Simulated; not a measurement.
**ZrO$_{2}$: single-point calculation**

The run: single-point calculation of ZrO$_{2}$ (Pca2₁, 12 atoms in the cell). Method and program: DFT LDA, scalar-relativistic, plane waves, PAW, PAW set soft_1, no spin polarisation.

The structure derives from an entry of the Crystallography Open Database. Figures and captions count atoms from 1; the log counts them from 0 in places.

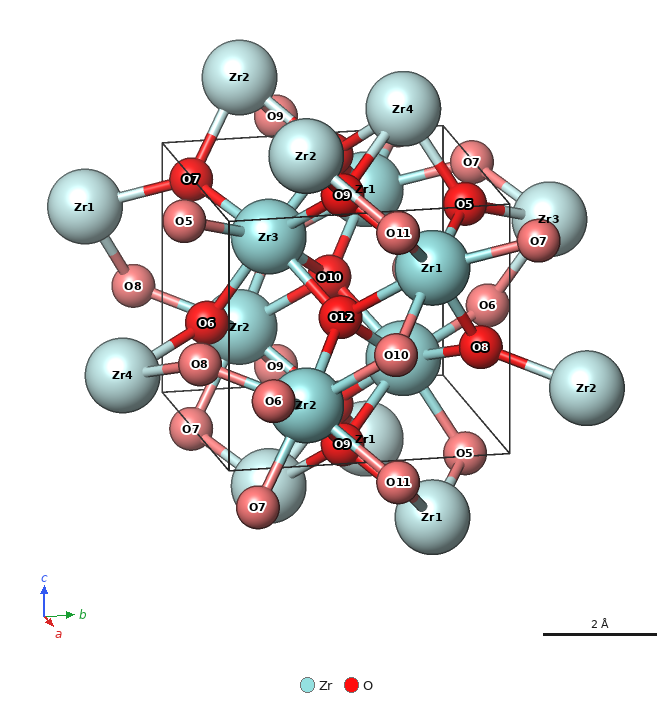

The structure as given in the input (ball-and-stick view of the cell of the calculation, seen slightly off an axis; neighbours outside the cell are drawn fainter; atoms are numbered from 1 in the order of the input).

Key numbers

```tsv
quantity	value
outcome	converged
space group (tolerance 0.01 Å)	Pca2₁ (29)
electrons treated	96
free energy	−20773.4114 eV
Fermi energy	14.367 eV
gap on the k-point mesh	3.27 eV
pressure	13.89 GPa
largest force (length of the vector)	0.732 eV/Å
hardware	4 threads of AMD EPYC (Zen 5), 32 GiB of memory available, shared host
wall time	6.7 s (CPU time 26 s)
peak memory	0.83 GiB
```

Warnings of the run: the PAW datasets were made with another functional.

Input file
```yaml
crystal:
  lattice:
    - [5.3187832076, 0.0, 0.0]
    - [0.0, 5.1163633567, 0.0]
    - [0.0, 0.0, 4.6010654341]
  atoms:
    - { symbol: Zr, position: [0.9685897883, 0.7322953054, 0.7534542662] }
    - { symbol: Zr, position: [0.0314102117, 0.2677046946, 0.2534542662] }
    - { symbol: Zr, position: [0.4685897883, 0.2677046946, 0.7534542662] }
    - { symbol: Zr, position: [0.5314102117, 0.7322953054, 0.2534542662] }
    - { symbol: O, position: [0.6319809263, 0.9283033979, 0.8902034224] }
    - { symbol: O, position: [0.3680190737, 0.0716966021, 0.3902034224] }
    - { symbol: O, position: [0.1319809263, 0.0716966021, 0.8902034224] }
    - { symbol: O, position: [0.8680190737, 0.9283033979, 0.3902034224] }
    - { symbol: O, position: [0.7659258787, 0.4605949901, 0.0003423114] }
    - { symbol: O, position: [0.2340741213, 0.5394050099, 0.5003423114] }
    - { symbol: O, position: [0.2659258787, 0.5394050099, 0.0003423114] }
    - { symbol: O, position: [0.7340741213, 0.4605949901, 0.5003423114] }
basis:
  ecutwfc: 520.0
kpoints:
  mp_grid: { grid: [6, 6, 6] }
hamiltonian:
  xc: lda
  pseudopotentials: { kind: paw, paw: { folder: soft_1 } }
scf:
  occupations: { method: gaussian, width: 0.05 }
output:
  forces: true
  stress: true
  eigenvalues: true
  write_density: true
  write_potential: true
  elf: true
  volumetric_format: npy
```

Command:
```bash
dft run input.yaml --threads 4 --pin off --max-ram 8192MiB --backend cpu --events-out ev --progress --plain --runs-dir out
```

What the program printed
```
Warning: [file] the record states the generating functional pbe (its physics header spells it `PBE`), which answers neither for hamiltonian.xc's functional nor for the lda family's — results may be inconsistent (PPs are generated against a specific XC)
Warning: [file] the record states the generating functional pbe (its physics header spells it `PBE`), which answers neither for hamiltonian.xc's functional nor for the lda family's — results may be inconsistent (PPs are generated against a specific XC)
Engine: dft, x86_64-unknown-linux-gnu
Pseudopotentials: kind: paw
Pseudopotential: Zr, paw, valence charge 12, recommended cutoff 420 eV (normal), [file]
Pseudopotential: O, paw, valence charge 6, recommended cutoff 420 eV (normal), [file]
Functional definition: SPW92
  exchange = slater_x
  correlation = pw_c
Crystal: 12 atoms, lattice volume = 125.208 Å³
Basis set: ecut = 520 eV, 3377 PW (Γ)
Bands: 60, of which v1, the nominal top of the filled ones, is band 48 counted from 1 (47 counted from 0)
Symmetry: 4 space group operations
Space group: Pca21 (ITA 29), of the structure as read, at distance tolerance 5.0e-5 Å
k-points: 64 of 216 (time reversal used)
Non-local potential: Zr, projectors of the file, l = 0: 3, l = 1: 2, l = 2: 2, l = 3: 1
Non-local potential: O, projectors of the file, l = 0: 2, l = 1: 2, l = 2: 1
PAW form: soft (Blöchl's): semilocal exchange-correlation on the pseudo side does not see the compensation charge
PAW frozen core: Zr, regenerated for the run's functional, and the local potential with it (the file was generated under x = pbe(κ = 0.804, μ = 0.2195149727645171), c = pbe(β = 0.06672455060314922))
PAW frozen core: O, regenerated for the run's functional, and the local potential with it (the file was generated under x = pbe(κ = 0.804, μ = 0.2195149727645171), c = pbe(β = 0.06672455060314922))
PAW one-centre angular grid: Zr, 590 points (default); XC on 64 Gauss nodes
PAW one-centre angular grid: O, 110 points (default); XC on 64 Gauss nodes
Initial density: superposition of atomic densities (chi_scale 0.1, normalization cell, long waves kept (reshape's long-wave potential 0.01 eV rms))
Initial wavefunctions: pseudopotential atomic-orbital guess
Functional: x = slater, c = lda
SCF iter   1: F=—  HF=-20774.272167 eV  |F-HF|=—  |Δ(HF+E_count)|=         —  Δρ=5.98e-2  dr2=3.98e0  ethr=3.10e-3  ⟨swp⟩=6.0  Hψ=14584  notcnv=0  defer=3
preconditioner: auto → Resta (q_TF=auto, 2.610 Å⁻¹)  ε∞=4.3  [insulator: Δε(μ)=3.646 eV  Ē_g=17.128 eV  σ=0.050 eV  W_gap=1.00  n_scr=30 (ndim 8)  ℏωp=31.1 eV  f_vac=0.000  D(μ)=0.00/eV (n_scr^D=0)  ε∞_Penn≈4.3]
SCF iter   2: F=—  HF=-20773.675407 eV  |F-HF|=—  |Δ(HF+E_count)|=   5.97e-1  Δρ=3.34e-2  dr2=1.11e0  ethr=3.10e-3  ⟨swp⟩=2.8  Hψ=6666  notcnv=0  defer=385
SCF iter   3: F=—  HF=-20773.473426 eV  |F-HF|=—  |Δ(HF+E_count)|=   2.02e-1  Δρ=1.44e-2  dr2=2.74e-1  ethr=1.16e-3  ⟨swp⟩=3.4  Hψ=6856  notcnv=0  defer=385
SCF iter   4: F=—  HF=-20773.410574 eV  |F-HF|=—  |Δ(HF+E_count)|=   6.29e-2  Δρ=3.15e-3  dr2=8.49e-3  ethr=2.85e-4  ⟨swp⟩=2.0  Hψ=5886  notcnv=0  defer=385
SCF iter   5: F=—  HF=-20773.411379 eV  |F-HF|=—  |Δ(HF+E_count)|=   8.04e-4  Δρ=4.58e-4  dr2=2.35e-4  ethr=8.85e-6  ⟨swp⟩=2.0  Hψ=6953  notcnv=0  defer=385
SCF iter   6: F=—  HF=-20773.411439 eV  |F-HF|=—  |Δ(HF+E_count)|=   6.06e-5  Δρ=4.03e-4  dr2=1.63e-4  ethr=2.45e-7  ⟨swp⟩=2.0  Hψ=5495  notcnv=0  defer=385
SCF iter   7: F=—  HF=-20773.411408 eV  |F-HF|=—  |Δ(HF+E_count)|=   3.19e-5  Δρ=6.59e-5  dr2=4.03e-6  ethr=1.70e-7  ⟨swp⟩=2.0  Hψ=5352  notcnv=0  defer=385
SCF iter   8: F=—  HF=-20773.411406 eV  |F-HF|=—  |Δ(HF+E_count)|=   1.69e-6  Δρ=1.49e-5  dr2=1.93e-7  ethr=4.20e-9  ⟨swp⟩=2.0  Hψ=5457  notcnv=0  defer=385
SCF iter   9: F=-20773.411406 eV  HF=-20773.411406 eV  |F-HF|=7.28e-12  |Δ(HF+E_count)|=   7.21e-8  Δρ=1.87e-6  dr2=3.38e-9  ethr=1.04e-10  ⟨swp⟩=17.3  Hψ=27586  notcnv=0
SCF 1 converged in 9 iterations: F = -20773.411406 eV  dr2 = 3.38e-9
  greatest PAW one-centre occupation: 0.994 electrons in one spin orbital (limit 2), on the Zr atom at site 3 (counted from 0), in its partial waves of l = 0
SCF converged after 9 iterations
Free energy (F): -20773.411406 eV
Harris-Foulkes:  -20773.411406 eV  (|F-HF|=7.28e-12)
Internal energy: -20773.411406 eV  (E = F + TS)
E sigma→0 (E₀):  -20773.411406 eV
Fermi energy:    14.366549 eV
--- Per-component energies (eV) ---
  E_band       = -204.088381
  E_kinetic    = 2638.854325
  E_local      = -4383.164143  (includes V_loc(G=0)·N_el)
  E_nonlocal   = 743.415874
  E_hartree    = 1507.560304
  E_xc         = -1191.220740
  E_vxc        = -1471.952301  (∫ρ·V_xc dr)
  E_paw        = -12650.894868  (= ΣΔE_a)
  E_vpaw       = -746.365475  (= ΣTr[D̂ρ^β])
  E_aug_tail   = 0.001678  (compensation charges beyond the density's cutoff)
  E_ewald      = -7440.220809
  E_core_change = 2.256972  (= ΣΔE_core)
  E_smearing   = -0.000000  (= −TS)
  E_closure    = -0.000000  (closes the sum)
  Σ components = -20773.411406   (vs F -20773.411406, Δ=0.00e0)
--- Forces (eV/Å), atoms counted from 1 ---
  atom   1  Zr     0.16964118     0.20121554     0.68263945
  atom   2  Zr    -0.16964118    -0.20121554     0.68263945
  atom   3  Zr     0.16964118    -0.20121554     0.68263945
  atom   4  Zr    -0.16964118     0.20121554     0.68263945
  atom   5  O     -0.03509918     0.00267278    -0.63285993
  atom   6  O      0.03509918    -0.00267278    -0.63285993
  atom   7  O     -0.03509918    -0.00267278    -0.63285993
  atom   8  O      0.03509918     0.00267278    -0.63285993
  atom   9  O      0.10498011     0.14134888    -0.04977712
  atom  10  O     -0.10498011    -0.14134888    -0.04977712
  atom  11  O      0.10498011    -0.14134888    -0.04977712
  atom  12  O     -0.10498011     0.14134888    -0.04977712
  max |Σ_I F_I| component: 9.61e-6 eV/Å
--- Stress (GPa, compression-positive) ---
        2.875478      -0.000000      -0.000000
       -0.000000       3.171067       0.000000
       -0.000000       0.000000      35.621673
  P = ⅓ Tr σ = 13.8894 GPa (138.894 kbar)
--- Band table (eV; the first three rows and the last of 64) ---
  k-point 0: bands = ["-34.9270", "-34.8349", "-34.8343", "-34.8038", "-13.9389", "-13.8942", "-13.8489", "-13.3370", "-13.2307", "-13.1785", "-13.1700", "-13.0412", "-13.0391", "-12.9074", "-12.8747", "-12.8729", "-5.6981", "-4.6537", "-4.0671", "-3.9832", "-3.3593", "-3.2392", "-3.0042", "-2.9912", "6.3923", "6.4480", "6.8315", "7.2163", "7.2415", "7.4808", "8.7543", "8.8417", "8.8659", "9.2823", "9.3142", "9.4607", "9.8144", "10.0992", "10.1454", "10.3110", "10.6542", "10.8268", "10.9486", "11.3275", "11.8316", "12.1240", "12.3598", "12.4625", "16.2954", "16.8295", "16.8383", "17.2104", "17.5086", "17.5384", "18.0382", "18.3291", "18.4187", "19.0733", "19.1453", "19.1559"]
  k-point 1: bands = ["-34.9188", "-34.8348", "-34.8342", "-34.8120", "-13.8860", "-13.8604", "-13.8049", "-13.3624", "-13.2211", "-13.2042", "-13.1693", "-13.1036", "-13.0295", "-12.9390", "-12.9281", "-12.8910", "-5.5181", "-4.6035", "-4.0229", "-4.0044", "-3.3442", "-3.2432", "-3.1622", "-3.0623", "6.5646", "6.6692", "6.7404", "7.3105", "7.5116", "7.6571", "8.6711", "8.8640", "8.9192", "8.9826", "9.2880", "9.5264", "9.6143", "9.7711", "10.0263", "10.5321", "10.9647", "11.0066", "11.0239", "11.3567", "11.7557", "11.8350", "11.9886", "12.1146", "16.2978", "16.5881", "16.7901", "17.0439", "17.6004", "17.6216", "18.0490", "18.2795", "18.5605", "19.1437", "19.1609", "19.2410"]
  k-point 2: bands = ["-34.8962", "-34.8345", "-34.8344", "-34.8341", "-13.7661", "-13.7404", "-13.6801", "-13.4778", "-13.2689", "-13.2420", "-13.1916", "-13.1837", "-13.0408", "-13.0191", "-12.9830", "-12.9358", "-5.0385", "-4.4696", "-4.1338", "-3.9383", "-3.5189", "-3.3115", "-3.2563", "-3.2239", "6.7052", "6.9974", "7.4611", "7.5605", "7.7267", "8.2400", "8.2492", "8.2947", "8.7410", "9.1675", "9.1751", "9.3682", "9.6704", "9.7178", "10.0000", "10.5086", "10.9062", "10.9666", "11.0883", "11.1518", "11.4825", "11.6219", "11.6279", "11.7291", "16.2102", "16.3385", "16.4913", "16.7300", "17.7794", "17.8427", "18.0560", "18.1285", "18.9231", "19.1820", "19.2237", "19.2866"]
  k-point 63: bands = ["-34.8496", "-34.8496", "-34.8496", "-34.8496", "-13.8783", "-13.8783", "-13.8783", "-13.8783", "-13.0401", "-13.0401", "-13.0401", "-13.0401", "-12.9385", "-12.9385", "-12.9385", "-12.9385", "-4.6582", "-4.6582", "-4.6582", "-4.6582", "-3.0778", "-3.0778", "-3.0778", "-3.0778", "7.5563", "7.5563", "7.5563", "7.5563", "8.0845", "8.0845", "8.0845", "8.0845", "9.2823", "9.2823", "9.2823", "9.2823", "10.0215", "10.0215", "10.0215", "10.0215", "10.5852", "10.5852", "10.5852", "10.5852", "11.2921", "11.2921", "11.2921", "11.2921", "16.4689", "16.4689", "16.4689", "16.4689", "17.4348", "17.4348", "17.4348", "17.4348", "18.7112", "18.7112", "18.7112", "18.7112"]
```

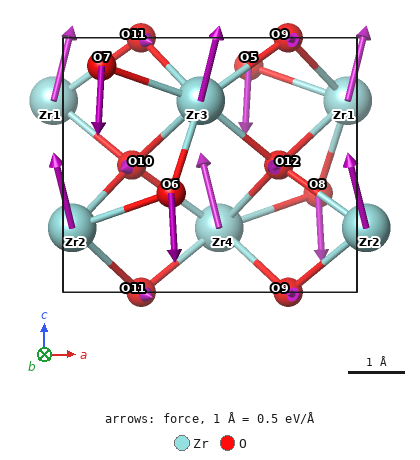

Forces on the atoms as pink arrows (ball-and-stick view of the cell of the calculation, along the b axis; atoms are numbered from 1 in the order of the input). The largest act on all 4 Zr atoms (0.73 eV/Å); O5, O6, O7, O8 (0.63 eV/Å). The geometry is not a stationary point of this energy.

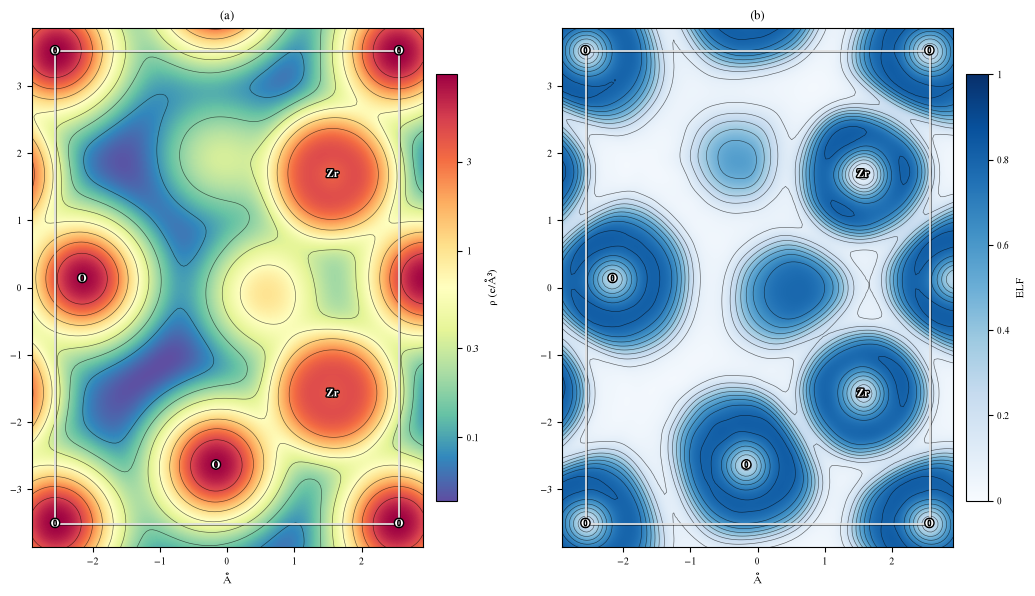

(a) valence electron density; (b) ELF on the (101) plane of the conventional cell. Zr–O (2.04 Å): ρ is about 0.78 e/Å³ halfway; the ELF peaks at about 0.80 in the valence shell of O, 0.6 Å from its nucleus, and drops to about 0.25 between the two atoms. Zr–O (2.08 Å): the density is about 0.71 e/Å³ at the midpoint; the ELF peaks at about 0.80 in the valence shell of O, 0.6 Å from its nucleus, and drops to about 0.25 between the two atoms. Zr–O (2.18 Å): ρ at the midpoint is about 0.55 e/Å³; the ELF peaks at about 0.80 in the valence shell of O, 0.6 Å from its nucleus, and drops to about 0.20 between the two atoms. Away from the nuclei the density in this plane falls to 0.05 e/Å³ at its lowest. The strong features right at Zr lie inside the PAW spheres (semicore, d or f shells) and say nothing about bonding. In a PAW calculation such maps are meaningful between the atoms, not at the nuclei.

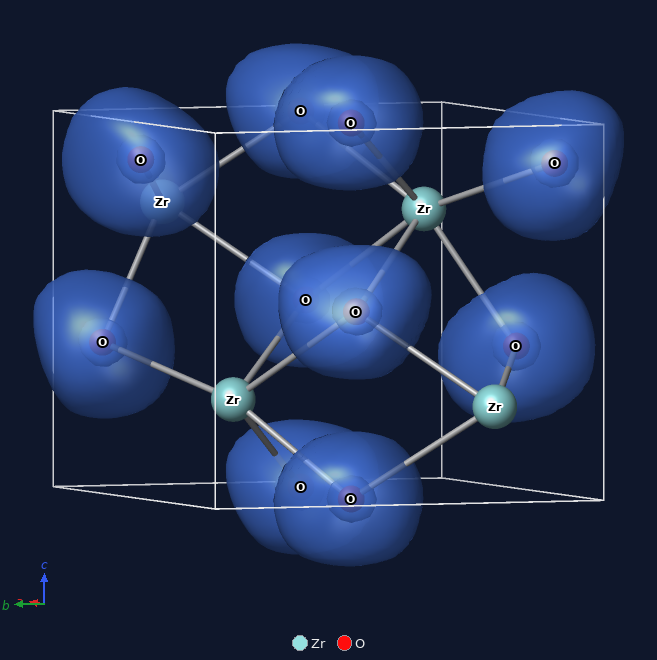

Isosurface of the ELF at 0.6 (blue), seen at an oblique angle. Only the valence region is drawn (cores and ρ < 0.01 e/Å³ removed). Sticks mark near contacts. The outline is the cell set on symmetry axes. Values along the shortest contacts: Zr–O (2.02 Å): the ELF peaks at about 0.80 in the valence shell of O, 0.6 Å from its nucleus, and drops to about 0.25 between the two atoms. Zr–O (2.08 Å): the ELF peaks at about 0.80 in the valence shell of O, 0.6 Å from its nucleus, and drops to about 0.25 between the two atoms.
